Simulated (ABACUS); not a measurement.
System: Bi, space group Im-3m (No. 229).

Structure:
```
Bi
1.0
    -1.98143    1.98143    1.98143
     1.98143   -1.98143    1.98143
     1.98143    1.98143   -1.98143
Bi
1
Direct
  0.00000 0.00000 0.00000
```

Computed with ABACUS 3.10.1: DFT in plane waves or numerical atomic orbitals with pseudopotentials, no spin polarisation; energies at scaled volumes of the given cell, shape and fractions fixed, counted from the fit's minimum, third-order Birch-Murnaghan fit. Level: LDA.

- k mesh: 7×7×7
- occupations: Fermi–Dirac
- smearing width: 0.05 eV
- potentials: PseudoDojo NC SR 0.4.1 LDA standard
- wave cutoff: 966 eV
- density cutoff: 3864 eV
- program settings: basis pw

Predict the energy against volume. The volume takes the values 29.25, 30.49, 31.74, 32.98 Å³/atom.

A third-order Birch–Murnaghan fit gives V0 = 29.89 Å³/atom, B0 = 63.9 GPa and B′ = 4.9. The energy is 2.87 meV/atom at volume 29.25 Å³/atom and 52.47 meV/atom at 32.98 Å³/atom; the lowest computed point is at volume 30.49 Å³/atom (2.33 meV/atom), and no other minimum shows among the points.

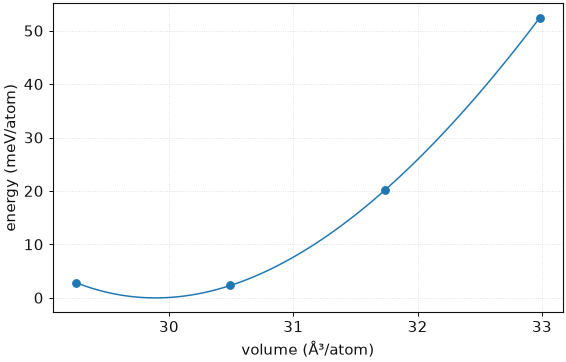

Caveats: spin-orbit coupling left out, heavy elements.

Cost: 5 timed runs behind this (LDA equation of state) took 1.6 to 6.7 s of wall time each (median 1.7 s), on 4 MPI ranks of Intel Xeon Platinum 8488C (Sapphire Rapids). Launch command: `OMP_NUM_THREADS=1 mpirun -np 4 abacus > log`. The hosts were shared with other jobs, which can slow a run.
